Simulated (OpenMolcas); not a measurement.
# Ni³⁺: multiconfigurational calculation

- system: Ni³⁺, among 6 point charges of −2.2 e at 1.88 Å, tetragonal octahedron (D4h), axial distortion 1.01, whose field is part of the energies.
- method: state-averaged CASSCF, active space 7 electrons in the shell 3d, basis ANO-RCC-VDZP, DKH2 scalar Hamiltonian, spin-orbit coupling by RASSI with atomic mean-field integrals (OpenMolcas)

Log (extracts):
```
--- SEWARD ---
Basis set label: NI.ANO-RCC...5S4P2D1F.

      Electronic valence basis set:
      ------------------
      Associated Effective Charge  28.000000 au
      Associated Actual Charge     28.000000 au
      Nuclear Model: Point charge

      Shell  nPrim  nBasis  Cartesian Spherical Contaminant
         s      21       5        X
         p      15       4        X
         d      10       2                 X
         f       6       1                 X
                  Relativistic Douglas-Kroll-Hess integrals:
                    - DKH order of Hamiltonian: 2
                    - DKH order of Properties : 0
                  Atomic mean-field integrals
--- RASSCF ---
Wave function specifications:
      -----------------------------

      Number of closed shell electrons          18
      Number of electrons in active shells       7
      Max number of holes in RAS1 space          0
      Max nr of electrons in RAS3 space          0
      Number of inactive orbitals                9
      Number of active orbitals                  5
      Number of secondary orbitals              20
      Spin quantum number                      1.5
      State symmetry                             1
Orbital specifications:
      -----------------------

      Symmetry species                           1   2
                                                ag  au
      Frozen orbitals                            0   0
      Inactive orbitals                          3   6
      Active orbitals                            5   0
      RAS1 orbitals                              0   0
      RAS2 orbitals                              5   0
      RAS3 orbitals                              0   0
      Secondary orbitals                         7  13
      Deleted orbitals                           0   0
      Number of basis functions                 15  19
      Number of CSFs                            10
      Number of root(s) required                10
      Iter CI   SX   CI       RASSCF       Energy    max ROT     max BLB   max BLB  Level Ln srch  Step   QN
          iter iter root      energy       change     param      element    value   shift minimum  type update
 Nr of preliminary CI iterations:   1
      Total energies have been shifted. Add                -1000.00 au
        1   1    7    0  -527.65096243    0.00E+00   1.64E-01*   8  15 1  6.71E-01*  0.08   0.00    SX    NO
        2   1    7    0  -527.96138454   -3.10E-01*  6.16E-02    6  12 2  4.15E-01*  0.60   0.00    SX    NO
        3   1    7    0  -528.02435574   -6.30E-02* -3.19E-02    4  10 2 -1.40E-01*  0.34   0.00    SX    NO
        4   1    7    0  -528.03404425   -9.69E-03*  1.77E-02    6  12 2  8.70E-02*  0.46   0.00    SX    NO
        5   1    7    0  -528.03743703   -3.39E-03* -5.87E-03    5  11 2 -4.56E-02*  0.39   0.65    QN   YES
        6   1    6    0  -528.03875981   -1.32E-03* -4.21E-04    8  15 1  7.63E-04*  0.41   1.01    QN   YES
        7   1    5    0  -528.03876042   -6.04E-07* -2.05E-04    6  10 1  1.93E-04*  0.41   1.49    LS   YES
        8   1    6    0  -528.03876049   -7.29E-08*  3.10E-04    6  12 2  2.55E-04*  0.41   1.00    QN   YES
        9   1    5    0  -528.03876059   -1.03E-07*  3.11E-04    6  10 1  9.98E-05   0.41   2.00    LS   YES
       10   1    5    0  -528.03876063   -3.45E-08* -1.49E-04    5  12 1  1.20E-04*  0.41   1.00    QN   YES
       11   1    5    0  -528.03876065   -2.36E-08* -1.28E-04    5  12 1  5.46E-05   0.41   1.85    QN   YES
       12   1    4    0  -528.03876066   -6.40E-09   8.58E-07    6  12 2 -1.26E-06   0.41   1.00    QN   YES
      Convergence after 12 iterations
       13   1    4    0  -528.03876066   -2.05E-12   8.58E-07    6   9 1  4.93E-07   0.41   1.00    QN   YES
      Natural orbitals and occupation numbers for root  1
      sym 1:   1.866329   1.133671   1.000000   1.866329   1.133671
      Natural orbitals and occupation numbers for root  2
      sym 1:   1.862005   1.137995   1.137995   1.862005   1.000000
      Natural orbitals and occupation numbers for root  3
      sym 1:   1.862005   1.862005   1.137995   1.137995   1.000000
::    RASSCF root number  1 Total energy:  -1528.08169314
::    RASSCF root number  2 Total energy:  -1528.08109368
::    RASSCF root number  3 Total energy:  -1528.08109368
::    RASSCF root number  4 Total energy:  -1528.06358321
::    RASSCF root number  5 Total energy:  -1528.06319560
::    RASSCF root number  6 Total energy:  -1528.06319560
::    RASSCF root number  7 Total energy:  -1528.04140158
::    RASSCF root number  8 Total energy:  -1527.97151309
::    RASSCF root number  9 Total energy:  -1527.97151309
::    RASSCF root number 10 Total energy:  -1527.96932390
--- RASSCF ---
Wave function specifications:
      -----------------------------

      Number of closed shell electrons          18
      Number of electrons in active shells       7
      Max number of holes in RAS1 space          0
      Max nr of electrons in RAS3 space          0
      Number of inactive orbitals                9
      Number of active orbitals                  5
      Number of secondary orbitals              20
      Spin quantum number                      0.5
      State symmetry                             1
Orbital specifications:
      -----------------------

      Symmetry species                           1   2
                                                ag  au
      Frozen orbitals                            0   0
      Inactive orbitals                          3   6
      Active orbitals                            5   0
      RAS1 orbitals                              0   0
      RAS2 orbitals                              5   0
      RAS3 orbitals                              0   0
      Secondary orbitals                         7  13
      Deleted orbitals                           0   0
      Number of basis functions                 15  19
      Number of CSFs                            40
      Number of root(s) required                40
      Iter CI   SX   CI       RASSCF       Energy    max ROT     max BLB   max BLB  Level Ln srch  Step   QN
          iter iter root      energy       change     param      element    value   shift minimum  type update
 Nr of preliminary CI iterations:   1
      Total energies have been shifted. Add                -1000.00 au
        1   1    5    0  -527.89952777    0.00E+00   5.10E-03    8  15 1 -1.80E-02*  0.41   0.00    SX    NO
        2   1    6    0  -527.89984320   -3.15E-04*  1.75E-03    4  12 2 -1.40E-02*  0.40   0.00    SX    NO
        3   1    6    0  -527.89989691   -5.37E-05*  1.24E-03    4  12 2  4.85E-03*  0.40   0.00    SX    NO
        4   1    6    0  -527.89991182   -1.49E-05* -6.39E-04    4  12 2 -3.39E-03*  0.40   0.00    SX    NO
        5   1    6    0  -527.89991640   -4.58E-06*  2.38E-04    4  12 2  1.77E-03*  0.40   0.64    QN   YES
        6   1    5    0  -527.89991852   -2.12E-06* -9.43E-05    6  10 1  5.67E-05   0.40   1.01    QN   YES
        7   1    4    0  -527.89991853   -1.19E-08* -1.41E-04    6  10 1  4.49E-05   0.40   2.50    LS   YES
        8   1    5    0  -527.89991854   -1.18E-08* -2.03E-04    6  10 1  2.72E-05   0.40   2.12    QN   YES
        9   1    5    0  -527.89991855   -7.56E-09   1.84E-05    4  12 2  1.36E-05   0.40   1.10    QN   YES
      Convergence after  9 iterations
       10   1    5    0  -527.89991855   -2.75E-10   1.84E-05    4  12 2  3.87E-06   0.40   1.10    QN   YES
      Natural orbitals and occupation numbers for root  1
      sym 1:   1.889671   1.843404   1.074893   1.843404   0.348627
      Natural orbitals and occupation numbers for root  2
      sym 1:   1.811936   1.870477   0.367691   1.870477   1.079418
      Natural orbitals and occupation numbers for root  3
      sym 1:   1.148386   1.783862   1.216070   1.783862   1.067820
::    RASSCF root number  1 Total energy:  -1527.98723171
::    RASSCF root number  2 Total energy:  -1527.98605072
::    RASSCF root number  3 Total energy:  -1527.97681311
::    RASSCF root number  4 Total energy:  -1527.97616097
::    RASSCF root number  5 Total energy:  -1527.97616097
::    RASSCF root number  6 Total energy:  -1527.97593152
::    RASSCF root number  7 Total energy:  -1527.97593152
::    RASSCF root number  8 Total energy:  -1527.97568003
::    RASSCF root number  9 Total energy:  -1527.96782820
::    RASSCF root number 10 Total energy:  -1527.94669733
::    RASSCF root number 11 Total energy:  -1527.94664389
::    RASSCF root number 12 Total energy:  -1527.94664389
::    RASSCF root number 13 Total energy:  -1527.94113263
::    RASSCF root number 14 Total energy:  -1527.94105210
::    RASSCF root number 15 Total energy:  -1527.94105210
::    RASSCF root number 16 Total energy:  -1527.93950815
::    RASSCF root number 17 Total energy:  -1527.93950815
::    RASSCF root number 18 Total energy:  -1527.93910581
::    RASSCF root number 19 Total energy:  -1527.93437327
::    RASSCF root number 20 Total energy:  -1527.93391156
::    RASSCF root number 21 Total energy:  -1527.92381409
::    RASSCF root number 22 Total energy:  -1527.92381409
::    RASSCF root number 23 Total energy:  -1527.92354033
::    RASSCF root number 24 Total energy:  -1527.92318930
::    RASSCF root number 25 Total energy:  -1527.92316000
::    RASSCF root number 26 Total energy:  -1527.92058994
::    RASSCF root number 27 Total energy:  -1527.92058994
::    RASSCF root number 28 Total energy:  -1527.92005026
::    RASSCF root number 29 Total energy:  -1527.84378663
::    RASSCF root number 30 Total energy:  -1527.84378663
--- RASSI ---
SPIN-FREE ENERGIES:
  (Shifted by EMIN (a.u.) =      -1528.0816931409)

 SF State       Relative EMIN(au)   Rel lowest level(eV)    D:o, cm**(-1)      L_eff

     1             0.0000000000        0.0000000000              0.0000         3.0
     2             0.0005994593        0.0163121183            131.5661         3.0
     3             0.0005994593        0.0163121183            131.5661         3.0
     4             0.0181099339        0.4927964071           3974.6711         3.0
     5             0.0184975386        0.5033436679           4059.7405         3.0
     6             0.0184975386        0.5033436679           4059.7405         3.0
     7             0.0402915625        1.0963892685           8842.9758         3.0
    11             0.0944614307        2.5704264760          20731.8877         4.0
    12             0.0956424175        2.6025627653          20991.0843         4.0
    13             0.1048800322        2.8539310665          23018.5064         4.2
    14             0.1055321726        2.8716767104          23161.6347         4.0
    15             0.1055321726        2.8716767104          23161.6347         4.0
    16             0.1057616256        2.8779204449          23211.9938         4.1
    17             0.1057616256        2.8779204449          23211.9938         4.1
    18             0.1060131078        2.8847636229          23267.1877         4.0
     8             0.1101800543        2.9981520137          24181.7268         1.0
     9             0.1101800543        2.9981520137          24181.7268         1.0
    10             0.1123692389        3.0577227625          24662.1973         1.0
    19             0.1138649370        3.0984227807          24990.4651         4.0
    20             0.1349958142        3.6734232427          29628.1566         2.7
    21             0.1350492515        3.6748773440          29639.8847         2.9
    22             0.1350492515        3.6748773440          29639.8847         2.9
    23             0.1405605091        3.8248463051          30849.4659         4.9
    24             0.1406410452        3.8270378025          30867.1415         4.9
    25             0.1406410452        3.8270378025          30867.1415         4.9
    26             0.1421849876        3.8690506171          31205.9977         4.6
    27             0.1421849876        3.8690506171          31205.9977         4.6
    28             0.1425873316        3.8799989531          31294.3020         4.6
    29             0.1473198707        4.0087779033          32332.9743         4.7
    30             0.1477815794        4.0213416377          32434.3077         4.8
    31             0.1578790475        4.2961077419          34650.4458         4.1
    32             0.1578790475        4.2961077419          34650.4458         4.1
    33             0.1581528093        4.3035571806          34710.5295         2.5
    34             0.1585038455        4.3131093627          34787.5731         2.4
    35             0.1585331377        4.3139064436          34794.0020         4.2
    36             0.1611031982        4.3838413530          35358.0650         2.9
    37             0.1611031982        4.3838413530          35358.0650         2.9
    38             0.1616428843        4.3985269598          35476.5125         2.9
    39             0.2379065135        6.4737660283          52214.4443         3.0
    40             0.2379065135        6.4737660283          52214.4443         3.0
Eigenvalues of complex Hamiltonian:
   -----------------------------------
  (Shifted by EMIN (a.u.) =      -1528.0816931409)

 SO State       Relative EMIN(au)   Rel lowest level(eV)    D:o, cm**(-1)     J-value

     1            -0.0044085732        0.0000000000              0.0000         3.7
     2            -0.0044085732        0.0000000000              0.0000         3.7
     3            -0.0024391738        0.0535900868            432.2332         3.8
     4            -0.0024391738        0.0535900868            432.2332         3.8
     5            -0.0020389760        0.0644800253            520.0665         2.6
     6            -0.0020389760        0.0644800253            520.0665         2.6
     7             0.0013837246        0.1576164518           1271.2624         2.5
     8             0.0013837246        0.1576164518           1271.2624         2.5
     9             0.0013997228        0.1580517851           1274.7736         2.9
    10             0.0013997228        0.1580517851           1274.7736         2.9
    11             0.0026675988        0.1925524480           1553.0402         2.4
    12             0.0026675988        0.1925524480           1553.0402         2.4
    13             0.0175161326        0.5966016376           4811.9167         2.7
    14             0.0175161326        0.5966016376           4811.9167         2.7
    15             0.0179406698        0.6081538833           4905.0919         2.8
    16             0.0179406698        0.6081538833           4905.0919         2.8
    17             0.0181994641        0.6151960338           4961.8906         2.9
    18             0.0181994641        0.6151960338           4961.8906         2.9
    19             0.0188090255        0.6317830464           5095.6739         2.4
    20             0.0188090255        0.6317830464           5095.6739         2.4
    21             0.0188209897        0.6321086082           5098.2998         2.4
    22             0.0188209897        0.6321086082           5098.2998         2.4
    23             0.0199407911        0.6625799563           5344.0677         2.4
    24             0.0199407911        0.6625799563           5344.0677         2.4
    25             0.0409682531        1.2347663453           9959.0622         2.4
    26             0.0409682531        1.2347663453           9959.0622         2.4
    27             0.0409767639        1.2349979371           9960.9301         2.5
    28             0.0409767639        1.2349979371           9960.9301         2.5
    29             0.0935175186        2.6647047066          21492.2929         3.1
    30             0.0935175186        2.6647047066          21492.2929         3.1
    31             0.0946540794        2.6956321023          21741.7392         3.7
    32             0.0946540794        2.6956321023          21741.7392         3.7
    33             0.1023439782        2.9048849081          23429.4769         2.8
    34             0.1023439782        2.9048849081          23429.4769         2.8
    35             0.1027098043        2.9148395434          23509.7664         4.2
    36             0.1027098043        2.9148395434          23509.7664         4.2
    37             0.1064224750        3.0158664599          24324.6034         2.2
    38             0.1064224750        3.0158664599          24324.6034         2.2
    39             0.1067614219        3.0250896759          24398.9937         3.9
    40             0.1067614219        3.0250896759          24398.9937         3.9
    41             0.1069343872        3.0297963008          24436.9552         3.2
Weights of the five most important spin-orbit-free states for each spin-orbit state.

 SO State  Total energy (au)           Spin-free states, spin, and weights
 -------------------------------------------------------------------------------------------------------
    1        -0.004409       1 1.5  0.4005    2 1.5  0.2942    3 1.5  0.2942    4 1.5  0.0033    5 1.5  0.0028
    2        -0.004409       1 1.5  0.4005    3 1.5  0.2942    2 1.5  0.2942    4 1.5  0.0033    5 1.5  0.0028
    3        -0.002439       1 1.5  0.5850    2 1.5  0.1896    3 1.5  0.1896    4 1.5  0.0134    5 1.5  0.0101
    4        -0.002439       1 1.5  0.5850    2 1.5  0.1896    3 1.5  0.1896    4 1.5  0.0134    6 1.5  0.0101
    5        -0.002039       3 1.5  0.4332    2 1.5  0.4332    1 1.5  0.0934    6 1.5  0.0151    5 1.5  0.0151
    6        -0.002039       3 1.5  0.4332    2 1.5  0.4332    1 1.5  0.0934    5 1.5  0.0151    6 1.5  0.0151
    7         0.001384       1 1.5  0.4486    3 1.5  0.2395    2 1.5  0.2395    5 1.5  0.0287    6 1.5  0.0287
    8         0.001384       1 1.5  0.4486    2 1.5  0.2395    3 1.5  0.2395    6 1.5  0.0287    5 1.5  0.0287
    9         0.001400       2 1.5  0.4029    3 1.5  0.4029    1 1.5  0.1164    4 1.5  0.0425    6 1.5  0.0160
   10         0.001400       3 1.5  0.4029    2 1.5  0.4029    1 1.5  0.1164    4 1.5  0.0425    5 1.5  0.0160
   11         0.002668       2 1.5  0.3543    3 1.5  0.3543    1 1.5  0.2775    5 1.5  0.0044    6 1.5  0.0044
   12         0.002668       3 1.5  0.3543    2 1.5  0.3543    1 1.5  0.2775    6 1.5  0.0044    5 1.5  0.0044
```

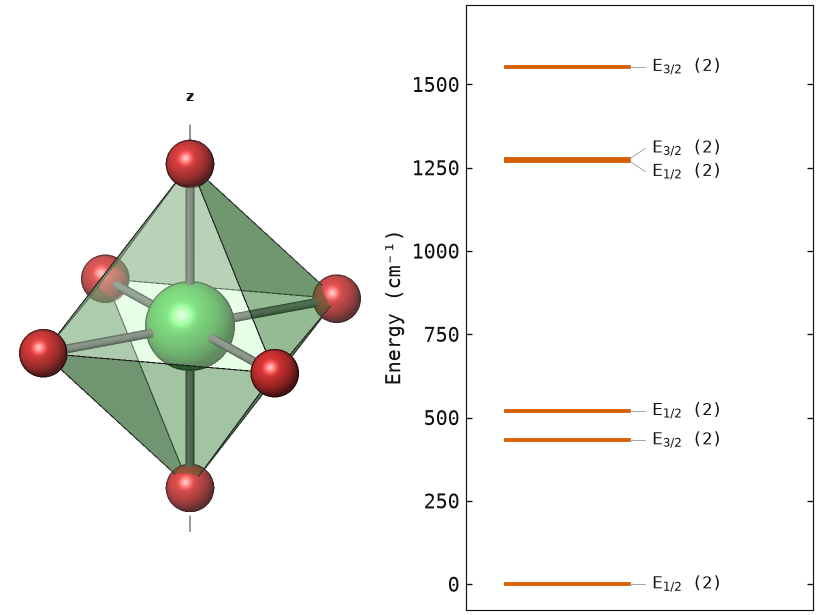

*Ni³⁺ (3d⁷) among 6 point charges of −2.2 e at 1.88 Å, arranged as: tetragonal octahedron (D4h), axial distortion 1.01, with its levels. Labels give the representation in O, Td, D4 or D3 as the site allows (double group for half-integer spin) where it could be assigned and, in brackets, the degeneracy; spin-free states, where drawn, share the zero of the spin-orbit levels.*

The ground level is E₁/₂, a Kramers doublet, 100 % from states of spin multiplicity 4. Its principal g values are 3.86, 5.08 and 5.08. The next level lies at 432 cm⁻¹ (E₃/₂).

Input file:
```
&GATEWAY
Coord
1

Ni 0.0 0.0 0.0
Basis=ANO-RCC-VDZP
Group=XYZ
NoMove
AngMom=0.0 0.0 0.0
AMFI
XField
3 Angstrom 0
1.880000 0.000000 0.000000 -2.200000
0.000000 1.880000 0.000000 -2.200000
0.000000 0.000000 1.898800 -2.200000
&SEWARD
&RASSCF
FileOrb=start.orb
Symmetry=1
Spin=4
nActEl=7 0 0
Inactive=3 6
Ras2=5 0
CIRoot=10 10 1
SDav=10
CIMx=300
Iter=120 100
PrWF=0.3
OrbListing=Nothing
MaxOrb=0
>>> COPY $Project.JobIph JOB001
&RASSCF
FileOrb=start.orb
Symmetry=1
Spin=2
nActEl=7 0 0
Inactive=3 6
Ras2=5 0
CIRoot=40 40 1
SDav=40
CIMx=300
Iter=120 100
PrWF=0.3
OrbListing=Nothing
MaxOrb=0
>>> COPY $Project.JobIph JOB002
&RASSI
NrOfJobIphs=2 10 40
1 2 3 4 5 6 7 8 9 10
1 2 3 4 5 6 7 8 9 10 11 12 13 14 15 16 17 18 19 20 21 22 23 24 25 26 27
28 29 30 31 32 33 34 35 36 37 38 39 40
IphNames
JOB001
JOB002
EJob
SpinOrbit
DIPRint=1.0
SOCoupling=1000.0
Subsets=2
Property=9
'ANGMOM' 1 'ANGMOM' 2 'ANGMOM' 3 'MLTPL  1' 1 'MLTPL  1' 2 'MLTPL  1' 3
'AMFI' 1 'AMFI' 2 'AMFI' 3
SOProperty=3
'ANGMOM' 1 'ANGMOM' 2 'ANGMOM' 3
```

The file start.orb holds starting orbitals from an earlier step. A driver script formed the levels outside the program, from RASSI's spin-orbit matrix and the active-space energies, averaged over the components of each term or state.

Run as:
```bash
OMP_NUM_THREADS=1 MOLCAS_MEM=1689 MOLCAS_PROJECT=a pymolcas a.inp > a.log  # once for each step of the input, in one work folder
```

Summary:

| quantity | value |
| --- | --- |
| outcome | converged |
| energy of the lowest spin-free term | −1528.08169 hartree |
| energy of the lowest spin-orbit level | −1528.08610 hartree |
| largest spread among components of a term | 0.0 cm⁻¹ |
| hardware | 1 thread of Arm Neoverse V1, 24 GiB of memory available, shared host |
| wall time | 11 s |

Notes:

Without dynamic correlation the splittings between terms come out too large, often by 20 to 50 %. Limits: point charges lack covalency, field too small at true ligand charges; small active space favours high spin, ground spin may be wrong.
